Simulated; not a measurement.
**Formation energy and levels of the substitutional impurity Be_C in C (Fd-3m)**

Aim: at which Fermi levels does Be_C in C (Fd-3m) change its charge? The model is a cell of 128 host atoms with 1 C taken out and 1 Be put in.

Main program and level: unnamed code; place-levels on PBEsol runs: charge-transition levels and formation energies with image-charge correction and potential alignment at the atomic sites; PAW set soft_1.

**Measured values to reproduce.**

For C, diamond (bulk crystal), “Enhanced Electron Emission Performance and Air‐Surface Stability in ScO‐Terminated Diamond for Thermionic Energy Converters” (2024, pmc:11600692) quotes earlier work: band gap (experimental band gap used as input) 5.47 eV [Literature experimental gap used as input, no source or temperature given; indirect gap …].

In doubt: warnings of the run leave room for a lower electronic state (in some of the runs), so energies may not be the lowest and differences between runs may mislead.

**1. The starting structure**

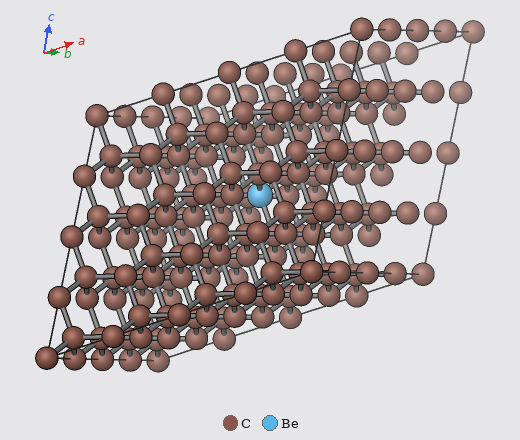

The starting structure, seen slightly off an axis (carbon brown, beryllium blue). Bonds to atoms that aren't drawn are left out. Some periodic images of atoms are drawn too.

The cell holds 128 atoms: 127 C and 1 Be. Cell: a = 10.052 Å, b = 10.052 Å, c = 10.052 Å, α = 60.0°, β = 60.0°, γ = 60.0°. It derives from C (space group Fd-3m). Nearest the centre at fractional (0.500, 0.500, 0.500): Be85 at 0.00 Å, C86 at 1.54 Å, C54 at 1.54 Å, C78 at 1.54 Å, C84 at 1.54 Å, C53 at 2.51 Å, C55 at 2.51 Å, C83 at 2.51 Å.

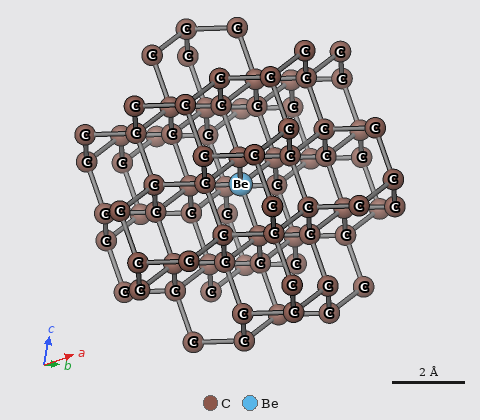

The atoms within 5 Å of the centre.

Screening for the image-charge correction: ε∞ = 5.87, ε0 = 5.87, from a response run on this crystal (DFPT, PBEsol) at that run's own cell.

The cell's shortest repeat is 10.1 Å.

**2. Charge states**

A transition level is the Fermi level at which two charge states cost the same, so each charge needs its own total energy, at its own relaxed structure.

Random displacements of about 0.05 Å break the site symmetry at the start, so that the relaxation can reach a distorted minimum if there is one. Forces are taken at one point at (¼, ¼, ¼). The cell holds 2 electrons more than the neutral one, with a uniform background that keeps it neutral on the whole.

The sampling was tested on the host first: at the k-points planned (1x1x1 shifted 0.25 0.25 0.25) its energy lies 0.034 eV an atom from the dense-mesh value, so the final energies take a denser sampling.

One state's input; the others differ in charge, spin, start and seed, and in occupations where the table says so.

Input file qm2.relax/input.yaml:

```yaml
crystal:
  lattice:
    - [0.0, 1.77688093, 1.77688093]
    - [1.77688093, 0.0, 1.77688093]
    - [1.77688093, 1.77688093, 0.0]
  atoms:
    - { symbol: C, position: [0.0, 0.0, 0.0] }
    - { symbol: C, position: [0.25, 0.25, 0.25] }
  supercell: [4, 4, 4]
  defects: [{ substitution: { at: 84, symbol: Be } }]
total_charge: -2
basis:
  ecutwfc: 420
  xc_grid: 2
hamiltonian:
  xc: pbesol
  pseudopotentials: { kind: paw, paw: { folder: soft_1 }, xc_functional: pbe }
kpoints:
  mp_grid: { grid: [1, 1, 1], shift: [0.25, 0.25, 0.25] }
scf:
  occupations: { method: fixed }
  max_iter: 100
output:
  forces: true
  charged_corrections: { epsilon: 5.87, static_epsilon: 5.87 }
relax:
  f_tol: 0.02
  max_steps: 80
  random_displacement: { amplitude: 0.05, seed: 7690 }
checkpoint:
  write: "../qm2.relax.run"
  compress: false
  write_wavefunctions: true
  write_every: 100000
```

Started as:

```sh
$ dft run input.yaml --threads 4 --pin off --max-ram 15073MiB --backend cpu --events-out ev --progress --plain --runs-dir out
```

The relaxed structure is kept and the sampling changed to a 2×2×2 shifted mesh.

The run of this state that the levels use, under PBEsol:

Input file qm2.point/input.yaml:

```yaml
crystal:
  checkpoint: "../qm2.relax.run"
  host: checkpoint
total_charge: -2
basis:
  ecutwfc: 420
  xc_grid: 2
hamiltonian:
  xc: pbesol
  pseudopotentials: { kind: paw, paw: { folder: soft_1 }, xc_functional: pbe }
kpoints:
  mp_grid: { grid: [2, 2, 2], shift: [0.5, 0.5, 0.5] }
scf:
  occupations: { method: fermi_dirac, width: 0.01 }
  max_iter: 100
output:
  forces: true
  eigenvalues: true
  charged_corrections:
    epsilon: 5.87
    static_epsilon: 5.87
    defect_position: [0.5, 0.5, 0.5]
  eigenstates: { localisation: true }
  populations: true
checkpoint:
  read: "../qm2.relax.run"
  write: "../qm2.point.run"
  compress: false
  write_wavefunctions: false
  write_every: 100000
```

Relaxations under PBEsol at one point at (¼, ¼, ¼); times on 4 threads of Intel Xeon Platinum 8259CL at 2.50GHz (Skylake/Cascade Lake), shared host:

```tsv
charge	moment (μB)	occupations	outcome	steps	largest displacement against the far atoms (Å)	time
−2	0	fixed	converged	5	0.10	67 s
−1	1	fixed	converged	11	0.13	4.6 min
0	0	fixed	converged	10	0.16	3.4 min
0	2	fixed	converged	6	0.14	2.6 min
+1	1	fixed	converged	10	0.15	5.6 min
+1	3	fixed	converged	7	0.15	3.1 min
```

Single points under PBEsol at a 2×2×2 shifted mesh; times on 4 threads of Intel Xeon Platinum 8259CL at 2.50GHz (Skylake/Cascade Lake), shared host:

```tsv
charge	moment (μB)	occupations	outcome	time
−2	0	fermi-dirac	converged	91 s
−1	1	fermi-dirac	converged	3.5 min
0	0	fermi-dirac	converged	1.8 min
0	2	fermi-dirac	converged	4.1 min
+1	1	fermi-dirac	converged	3.9 min
+1	3	fermi-dirac	converged	3.7 min
```

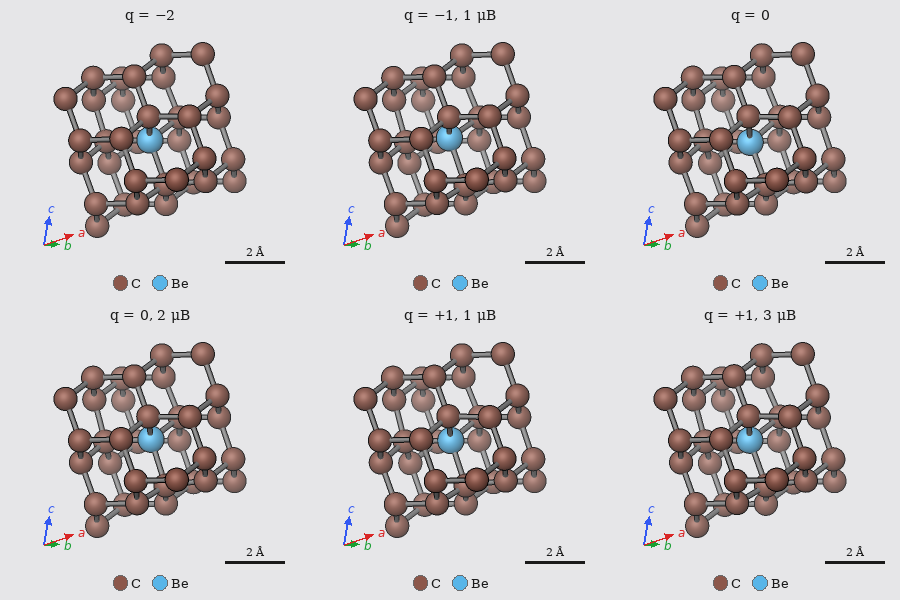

The structures near the centre after relaxation with PBEsol, by charge.

Distances (Å) from Be85 to the nearest atoms after relaxation with PBEsol:

```tsv
charge	moment (μB)	1.	2.	3.	4.	5.	6.
−2	0	C 1.64	C 1.64	C 1.64	C 1.65	C 2.52	C 2.52
−1	1	C 1.62	C 1.63	C 1.63	C 1.74	C 2.46	C 2.46
0	0	C 1.61	C 1.62	C 1.62	C 1.85	C 2.38	C 2.38
0	2	C 1.60	C 1.70	C 1.70	C 1.70	C 2.49	C 2.49
+1	1	C 1.59	C 1.68	C 1.68	C 1.79	C 2.44	C 2.45
+1	3	C 1.68	C 1.68	C 1.68	C 1.71	C 2.51	C 2.51
```

**3. Placing the levels, PBEsol**

A charged cell interacts with its images and the background, and its potential has another zero than the host's. place-levels removes the first by a point-charge model, screened by the static dielectric constant since the ions have relaxed around the charge, and the second by comparing potentials at atoms far from the defect.

The host is a run of the defect-free crystal in the same cutoffs, grids and k-points, so that basis and sampling errors cancel in part in the differences. The host is run in a cell of 2 atoms on a matching mesh. Its band edges are searched through the zone by a band path, so the gap is smaller than, or equal to, that on the mesh. Chemical potentials are energies per atom of C (diamond) and Be (hcp), run with the same functional and cutoff. Carbon is taken as diamond, which semilocal functionals can put about 0.1 eV an atom over graphite.

Input file levels.point.yaml:

```yaml
host:
  run: host.point.run
states: [qm2.point.run, qm1_M1.point.run, q0.point.run, q0_M2.point.run, qp1_M1.point.run, qp1_M3.point.run]
geometry_from:
  qm2.point.run: qm2.relax.run
  qm1_M1.point.run: qm1_M1.relax.run
  q0.point.run: q0.relax.run
  q0_M2.point.run: q0_M2.relax.run
  qp1_M1.point.run: qp1_M1.relax.run
  qp1_M3.point.run: qp1_M3.relax.run
  host.point.run: host.relax.run
chemical_potentials:
  C:
    energy: -246.668769
    dataset: "<sha256 of the dataset>"
  Be:
    energy: -90.352564
    dataset: "<sha256 of the dataset>"
epsilon: 5.87
static_epsilon: 5.87
vertical:
  - { from: qm2.point.run, to: qm2.point_neutral.run }
  - { from: qm1_M1.point.run, to: qm1_M1.point_neutral.run }
  - { from: qp1_M1.point.run, to: qp1_M1.point_neutral.run }
  - { from: qp1_M3.point.run, to: qp1_M3.point_neutral.run }
```

Started as:

```sh
$ dft place-levels levels.point.yaml -- --threads 4 --pin off --max-ram 15073MiB
```

Numbers of over 12 decimals in the logs are rounded to 6 here.

What it wrote:

```text
[... repeated set-up lines and file paths are left out, and long positions are rounded to six places ...]
(+1/0) 0.075 eV beneath the valence edge (-0.138 eV without the band-filling correction), in the valence band
(0/-1) 0.737 eV above the valence edge, 3.283 eV under the conduction edge
(-1/-2) 1.857 eV above the valence edge, 2.163 eV under the conduction edge
formation energy of charge +1: +5.411 eV with the Fermi level at the valence edge
formation energy of charge 0: +5.336 eV with the Fermi level at the valence edge
formation energy of charge -1: +6.073 eV with the Fermi level at the valence edge
formation energy of charge -2: +7.930 eV with the Fermi level at the valence edge
vertical -2 to 0: no energy, since no alignment is typed
  the change from vertical[0].from (qm2.point.run) to vertical[0].to (qm2.point_neutral.run): by its potential at epsilon 5.87 it stands at 0.529 0.528 0.528, with an rms radius of about 2.7 Å (1.5 1.5 1.5 Å across the planes of the cell's vectors); [...]
vertical -1 to 0: no energy, since no alignment is typed
  the change from vertical[1].from (qm1_M1.point.run) to vertical[1].to (qm1_M1.point_neutral.run): by its potential at epsilon 5.87 it stands at 0.536 0.537 0.519, with an rms radius of about 3.1 Å (1.7 1.7 2.0 Å across the planes of the cell's vectors); [...]
vertical +1 to 0: no energy, since no alignment is typed
  the change from vertical[2].from (qp1_M1.point.run) to vertical[2].to (qp1_M1.point_neutral.run): by its potential at epsilon 5.87 it stands at 0.549 0.560 0.548, with an rms radius of about 2.9 Å (1.7 1.5 1.7 Å across the planes of the cell's vectors); [...]
vertical +1 to 0: no energy, since no alignment is typed
  the change from vertical[3].from (qp1_M3.point.run) to vertical[3].to (qp1_M3.point_neutral.run): by its potential at epsilon 5.87 it stands at 0.526 0.525 0.526, with an rms radius of about 2.6 Å (1.5 1.5 1.5 Å across the planes of the cell's vectors); [...]
  edges by pbesol, gap 4.020 eV; the host is sampled to repeats of 20.10 Å
  the defect's cells are sampled to repeats of 20.10 Å, like sampling
  charge +1: -31425.3451 eV with its correction of +0.187 eV, at epsilon 5.87, aligned at sites: -0.2087 eV, mean over 41 atomic sites at or beyond 5.03 Å from the defect at [0.5000, 0.5000, 0.5000], with +0.000000 for the charge's moments and without [...]
  charge 0: +0.000 eV for its dipole among its images, +0.000 omitted
  charge -1: -31397.6789 eV with its correction of +0.439 eV, at epsilon 5.87, aligned at sites: -0.0435 eV, mean over 41 atomic sites at or beyond 5.03 Å from the defect at [0.5000, 0.5000, 0.5000], with -0.000001 for the charge's moments and without [...]
  states[1] (qm1_M1.point.run): levels filled in part (TS 0.003 eV): its energy is of no whole electron's
  charge -2: -31382.2882 eV with its correction of +1.576 eV, at epsilon 5.87, aligned at sites: +0.0030 eV, mean over 41 atomic sites at or beyond 5.03 Å from the defect at [0.5000, 0.5000, 0.5000], with +0.000000 for the charge's moments and without [...]
  charge +1: states[5] (qp1_M3.point.run) stands 0.176 eV higher, with a moment of 3.00 μB against 1.00
  charge 0: states[2] (q0.point.run) stands 0.021 eV higher, with a moment of 0.00 μB against 2.00
  states[2] (q0.point.run): levels filled in part (TS 0.007 eV): its energy is of no whole electron's
  of states[4] (qp1_M1.point.run): how wide its charge is, is not read beside other atoms or cores, and a band state would take no correction. [...]
  of states[3] (q0_M2.point.run): its moments are held at its close (magnetization.spin_locking), by a field of 0.042 eV a Bohr magneton, and its energy and levels are of the state that this holds: a run that lets them go can end lower
  of states[1] (qm1_M1.point.run): it parts from the run at its places by a charge that spreads by about 2 Å along one vector (1.4 Å or more is wide), by its potential at epsilon 5.87, taken for that of held ions (one typed too small widens it), where the [...]
  of states[0] (qm2.point.run): it parts from the run at its places by a charge that spreads by about 1.5 Å along one vector (1.4 Å or more is wide), by its potential at epsilon 5.87, taken for that of held ions (one typed too small widens it), where the cell [...]
  of states[5] (qp1_M3.point.run): it parts from the run at its places by a charge that spreads by about 1.5 Å along one vector (1.4 Å or more is wide), by its potential at epsilon 5.87, taken for that of held ions (one typed too small widens it), where the [...]
  of states[2] (q0.point.run): of the run under geometry_from: earlier_solves_read_negative
  of vertical[0].from (qm2.point.run): it parts from the run at its places by a charge that spreads by about 1.5 Å along one vector (1.4 Å or more is wide), by its potential at epsilon 5.87, taken for that of held ions (one typed too small widens it), where [...]
  vertical[0].to (qm2.point_neutral.run): levels filled in part (TS 0.019 eV): its energy is of no whole electron's
  vertical[1].from (qm1_M1.point.run): levels filled in part (TS 0.003 eV): its energy is of no whole electron's
  of vertical[1].from (qm1_M1.point.run): it parts from the run at its places by a charge that spreads by about 2 Å along one vector (1.4 Å or more is wide), by its potential at epsilon 5.87, taken for that of held ions (one typed too small widens it), where [...]
  vertical[1].to (qm1_M1.point_neutral.run): levels filled in part (TS 0.003 eV): its energy is of no whole electron's
  of vertical[2].from (qp1_M1.point.run): its moments are held at its close (magnetization.spin_locking), by a field of 0.030 eV a Bohr magneton, and its energy and levels are of the state that this holds: a run that lets them go can end lower; [...]
  of vertical[3].from (qp1_M3.point.run): its moments are held at its close (magnetization.spin_locking), by a field of 0.159 eV a Bohr magneton, and its energy and levels are of the state that this holds: a run that lets them go can end lower; [...]
  vertical[3].to (qp1_M3.point_neutral.run): levels filled in part (TS 0.018 eV): its energy is of no whole electron's
```

Wall time 1.9 s (4 threads of Intel Xeon Platinum 8259CL at 2.50GHz (Skylake/Cascade Lake), shared host).

Levels between the charges placed, in eV above the valence top:

```tsv
	gap (eV)	(+1/0)	(0/−1)	(−1/−2)
PBEsol	4.02	-0.07	0.74	1.86
```

Corrections by state:

```tsv
charge	moment (μB)	image terms and alignment (eV)	band filling (eV)	ε used	over the lowest of its charge, as the program ranks them, band filling apart (eV)
+1	1.0	0.187	-0.063	5.87	0.000
0	2.0	0.000	-	-	0.000
−1	1.0	0.439	-	5.87	0.000
−2	0.0	1.576	-	5.87	0.000
+1	3.0	0.206	-	5.87	0.176
0	0.0	0.000	-	-	0.021
```

The charged structures listed were also run neutral, and place-levels reads from each pair, by the potential or the spins, how wide the charge is by which they differ; that can be the carrier of either run.

```tsv
charge	rms radius (Å)	spread where it is widest against the cell (Å)	wide from (Å)	reading
+1	2.9	1.72	1.42	wide
−1	3.1	1.99	1.42	wide
−2	2.7	1.53	1.42	wide
```

The neutral runs of these pairs need not share the spin of the lowest neutral state, and very wide values only mean spread over the cell.

From the program's caveats on the states, each cut to its opening words:

- charge +1 (1 μB): how wide its charge is, is not read beside other atoms or cores, and a band state would take no correction
- charge +1 (1 μB): a band-filling correction moves a carrier to the host's band edge, which changes its energy by -0.063 eV
- charge +1 (1 μB): its alignment with the host at atomic sites is doubtful: the mean over the far sites moves by +0.0541 eV from their farther parts to their nearer, more than [...]
- charge +1 (1 μB): its moments are held at its close (magnetization.spin_locking), by a field of 0.030 eV a Bohr magneton, and its energy and levels are of the state that this [...]
- charge 0 (2 μB): its moments are held at its close (magnetization.spin_locking), by a field of 0.042 eV a Bohr magneton, and its energy and levels are of the state that this [...]
- charge −1 (1 μB): it parts from the run at its places by a charge that spreads by about 2 Å along one vector (1.4 Å or more is wide), by its potential at epsilon 5.87, taken for [...]
- charge −2, +1 (3 μB): it parts from the run at its places by a charge that spreads by about 1.5 Å along one vector (1.4 Å or more is wide), by its potential at epsilon 5.87, taken [...]
- charge +1 (3 μB): its alignment with the host at atomic sites is doubtful: the mean over the far sites moves by +0.0503 eV from their farther parts to their nearer, more than [...]
- charge +1 (3 μB): its moments are held at its close (magnetization.spin_locking), by a field of 0.159 eV a Bohr magneton, and its energy and levels are of the state that this [...]

Chemical potentials of the elements' reference phases, run alike. Formation energies (elemental references), with the Fermi level at the valence top and at the conduction bottom (gap 4.02 eV):

```tsv
charge	at valence top (eV)	at conduction bottom (eV)	correction included (eV)
+1	5.41	9.43	0.12
0	5.34	5.34	0.00
−1	6.07	2.05	0.44
−2	7.93	-0.11	1.58
```

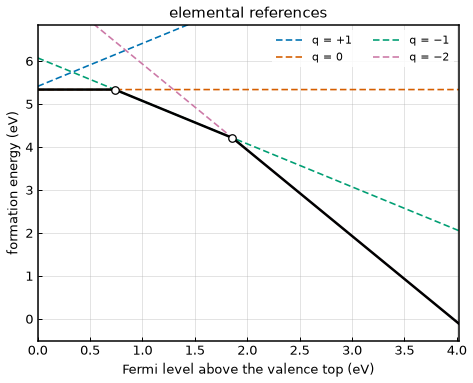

Formation energy against Fermi level; the thick line follows the lowest charge state and circles mark the transition levels.

Charge transition levels, in eV, zero at the valence-band top of the host:

```tsv
	conduction bottom	valence top
Be_C	4.02	0.00
```

```tsv
	level	energy (eV)
Be_C	(+1/0)	-0.07
Be_C	(0/−1)	0.74
Be_C	(−1/−2)	1.86
```

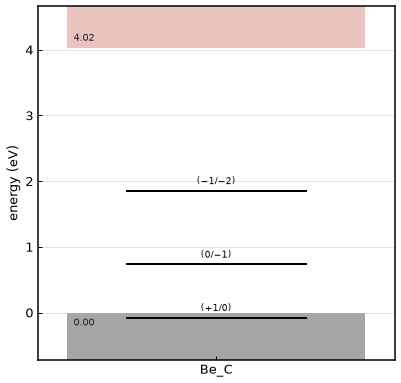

Charge transition levels. Shaded: valence and conduction bands.

**4. Effect of the sampling**

The relaxations' own energies give the levels at their sampling, for comparison.

Input file levels.relax_mesh.yaml:

```yaml
host:
  run: host.relax.run
states: [qm2.relax.run, qm1_M1.relax.run, q0.relax.run, q0_M2.relax.run, qp1_M1.relax.run, qp1_M3.relax.run]
chemical_potentials:
  C:
    energy: -246.668769
    dataset: "<sha256 of the dataset>"
  Be:
    energy: -90.352564
    dataset: "<sha256 of the dataset>"
```

Started as:

```sh
$ dft place-levels levels.relax_mesh.yaml -- --threads 4 --pin off --max-ram 15073MiB
```

What it wrote:

```text
(+1/0) 0.051 eV above the valence edge, 3.960 eV under the conduction edge
(0/-1) 0.983 eV above the valence edge, 3.028 eV under the conduction edge
(-1/-2) 2.024 eV above the valence edge, 1.987 eV under the conduction edge
formation energy of charge +1: +4.849 eV with the Fermi level at the valence edge
formation energy of charge 0: +4.900 eV with the Fermi level at the valence edge
formation energy of charge -1: +5.883 eV with the Fermi level at the valence edge
formation energy of charge -2: +7.906 eV with the Fermi level at the valence edge
  edges by pbesol, gap 4.011 eV; the host is sampled to repeats of 10.05 Å
[... the lines on each state left out ...]
```

It took 0.61 s on 4 threads.

Levels between neighbouring charges, in eV above the valence top:

```tsv
	gap (eV)	(+1/0)	(0/−1)	(−1/−2)
one point at (¼, ¼, ¼)	4.01	0.05	0.98	2.02
a 2×2×2 shifted mesh	4.02	-0.07	0.74	1.86
```

Going from one point at (¼, ¼, ¼) to a 2×2×2 shifted mesh moves the levels that carry no band-filling term by up to 0.25 eV and formation energies against the elements by up to 0.56 eV; band-filling terms, which differ between samplings, are in these energies.

**5. Summary of results**

- gap of the host: 4.02 eV (PBEsol)
- level (plus 1/0): 0.07 eV below the valence top (-0.14 eV above the valence top without the band-filling term)
- level (0/minus 1): 0.74 eV above the valence top
- level (minus 1/minus 2): 1.86 eV above the valence top
- lowest of the charges placed, just above the valence top (0.02 eV): 0
- lowest of the charges placed, just below the conduction bottom (0.02 eV): −2
- lowest formation energy at mid-gap of the charges run, elemental references: 3.91 eV
- standing of these levels: doubtful, see below

In words: Of the charges placed (−2, −1, 0 and +1), the lowest changes at 0.74 eV (0/−1) and 1.86 eV (−1/−2) above the valence top, in a gap of 4.02 eV. A neutral run at a charged structure lies 0.02 eV below the neutral state placed. Unless it holds a band carrier, charge 0 isn't at its lowest here, and with that energy the steps would read (+1/0) -0.10 eV and (0/−1) 0.76 eV, which can change which charges are lowest. Charges below −2 were not placed, so these runs say nothing of levels that involve them. States placed: +1 at 1 μB and 3 μB; 0 at 2 μB and 0 μB; −1 at 1 μB; −2 at 0 μB. Other spin states or structures, where not listed, weren't placed. The program finds carriers beyond a band edge of the host and adds a band-filling term at charge +1 (-0.06 eV); steps to such a charge show no bound level, and a defect level inside a band would be read the same way. Corrections reach 1.6 eV, so the cell is small for these charges and their levels are rough. Be is taken at its element; compounds, which aren't counted here, bound the chemical potentials and would shift these formation energies. Going from one point at (¼, ¼, ¼) to a 2×2×2 shifted mesh moves the levels that carry no band-filling term by up to 0.25 eV and formation energies against the elements by up to 0.56 eV; band-filling terms, which differ between samplings, are in these energies. The program doubts the alignment of potentials for at least one state, a sign that the cell is small. Keep in mind: PBEsol makes the gap too small and tends to spread out bound carriers; force components of up to 0.78 eV/Å remain in a run at the final settings.

Calculation against experiment:

| quantity | measured | PBEsol |
| --- | --- | --- |
| band gap (least gap of the host) (eV) | 5.47 | 4.02 (-1.45 eV) |

Measured values from pmc:11600692 (2024).

**Verdict.** The band gap is off by -1.45 eV. Local and semilocal functionals usually give gaps below the measured ones. Zero-point and thermal motion shift the measured gap.

[Logs are printed without paths, hosts, clocks, repeated set-up lines and the standing remarks that a program may print on its own settings, such as how far it seeks lower states.]

[Hosts, paths, dates, database ids (printed as entryN), source tags and the programs' standing remarks are cut or masked in the printed files.]

[Where a table of states has a column of steps, it counts the stored structures, which are thinned; the runs took as many ionic steps or more.]

[A defect's name tells the site on which it was built; relaxed atoms can leave that site.]

[For some hosts the program warned that the k-mesh of the response run may be too coarse for force constants and the static dielectric constant; such warnings are not shown here.]
